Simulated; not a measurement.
# How the atoms sit in KMnF₃

KMnF₃, orthorhombic, space group Imma (No. 74), a = 5.869 Å, b = 8.290 Å and c = 5.904 Å. This is the relaxed structure, by PBEsol.

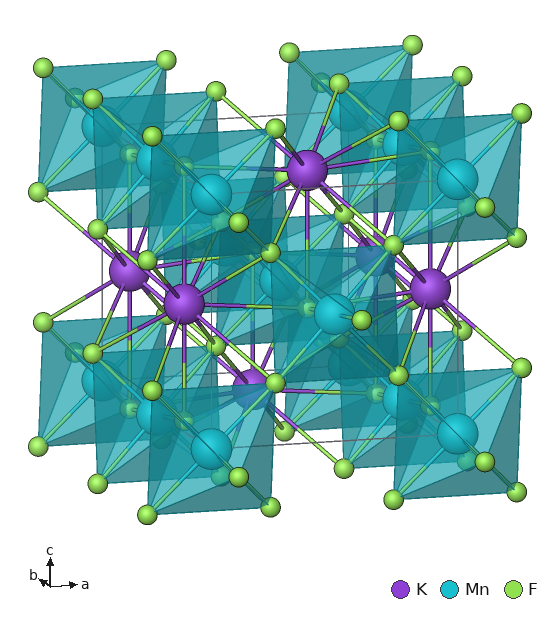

The Mn atoms sit inside the shaded polyhedra. The frame is the conventional cell. Atoms beyond the cell are drawn where they complete the neighbours of those inside.

Around each K lie twelve F, at the corners of a distorted cuboctahedron, 2.71–3.20 Å away. Each Mn has six F neighbours, 2.09 Å away, at the corners of a regular octahedron. The KF₁₂ cuboctahedra share faces and corners with one another. The MnF₆ octahedra share corners with one another. Each F is bound to four K and two Mn. Taken together, the bonds run through the whole crystal in three dimensions.

The conventional cell holds 4 formula units in 287.2 Å³, which makes a density of 3.49 g/cm³.

Cost of the run (cell relaxation, PBEsol, spin-polarised, KMnF3, 10 atoms, k-mesh 8×8×8, cutoff 420 eV): 3.8 min of wall time on 4 threads of Intel Xeon Platinum 8375C at 2.90GHz (Ice Lake), shared host.
